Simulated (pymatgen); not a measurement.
# KBF₄: powder lines of still and of vibrating atoms

KBF₄ in the orthorhombic space group Pnma, with a = 8.659 Å, b = 5.480 Å and c = 7.030 Å. The lines were computed for Mo Kα radiation (0.7107 Å) by kinematic theory, once with the atoms at rest and then with B factors that average 1.96 Å², 3.91 Å² and 7.83 Å². Each pattern is scaled to its strongest line; the right panel compares each line with its height for atoms at rest, relative to the line at the lowest angle.

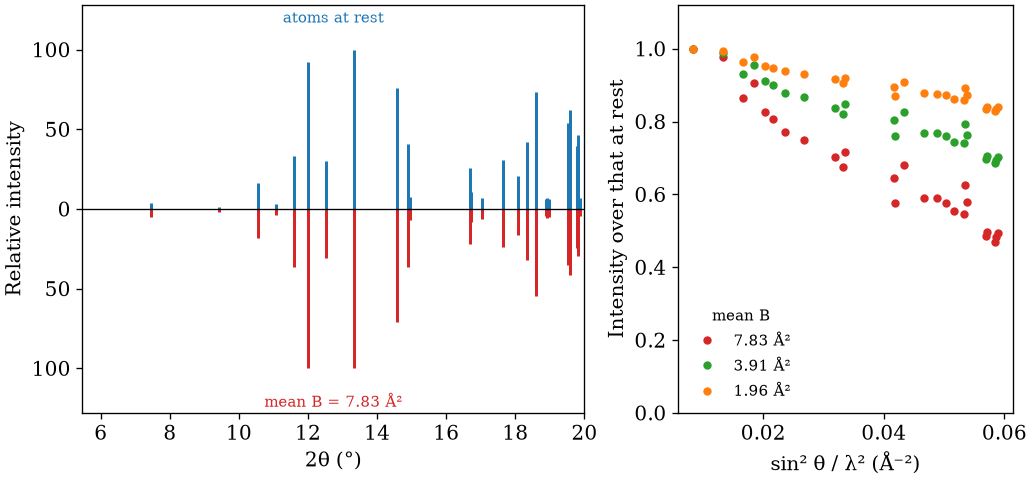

Thermal motion leaves every line where it is and weakens it by exp(−2B sin² θ/λ²), the more the higher the angle. (203) at 19.86°, the line at the highest angle that all runs share, keeps 49 % of its intensity when B averages 7.83 Å², measured against (101) at 7.47°. The formula with that mean B gives 45 %. The difference comes from the atoms' unlike B factors, which weigh differently in each line.

Run times and hardware (pymatgen, X-ray powder pattern, KBF4): 4 runs, 1.2 to 1.3 s each, on 1 thread of Arm Neoverse V2, shared host.
